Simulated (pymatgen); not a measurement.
# X-ray and neutron powder patterns of CrO₃

CrO₃, orthorhombic, space group Amm2 (No. 38), a = 3.097 Å, b = 8.399 Å and c = 4.903 Å (computed by DFT). Both patterns were computed from this one structure by kinematic theory, for Cr Kα radiation (2.2910 Å) and neutrons of 1.594 Å (nuclear scattering alone). The axis d doesn’t depend on the wavelength, so lines of the same planes stand at the same place.

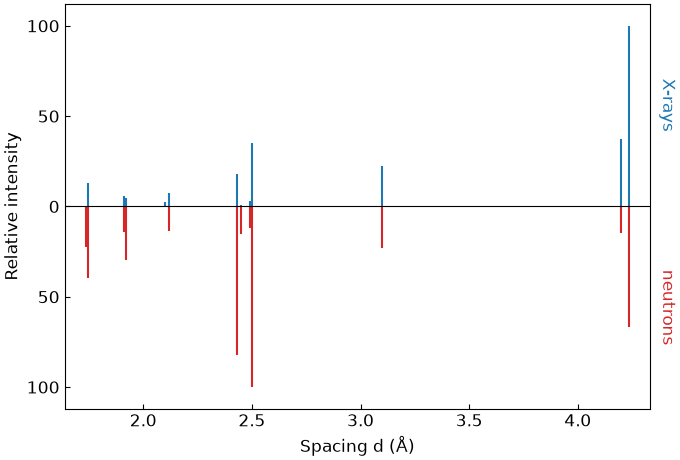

In the range that both cover, (011) (d = 4.234 Å) is the strongest line with X-rays and (111) (d = 2.500 Å) with neutrons. (111) goes from 35 % with X-rays to 100 % with neutrons. (011) goes from 100 % with X-rays to 67 % with neutrons. X-rays scatter from electrons, so Cr with 24 of them outweighs O with 8, and the atoms' scattering falls off towards small d. Neutrons scatter from nuclei, without such a fall-off, and with scattering lengths that have nothing to do with the number of electrons: 3.6 fm for Cr and 5.8 fm for O. The X-ray pattern was computed with B factors of 0.8 to 1.0 Å², the neutron pattern with the atoms at rest. Both patterns are scaled to their strongest line in the range shown; lines under about 2 % are missing. Whether CrO₃ takes this structure at room conditions isn't tested here.

Wall times of the underlying runs (pymatgen, CrO3), all on 1 thread of Arm Neoverse V2, shared host:

| run | wall time |
| --- | --- |
| X-ray powder pattern | 1.1 s |
| neutron powder pattern | 1.1 s |
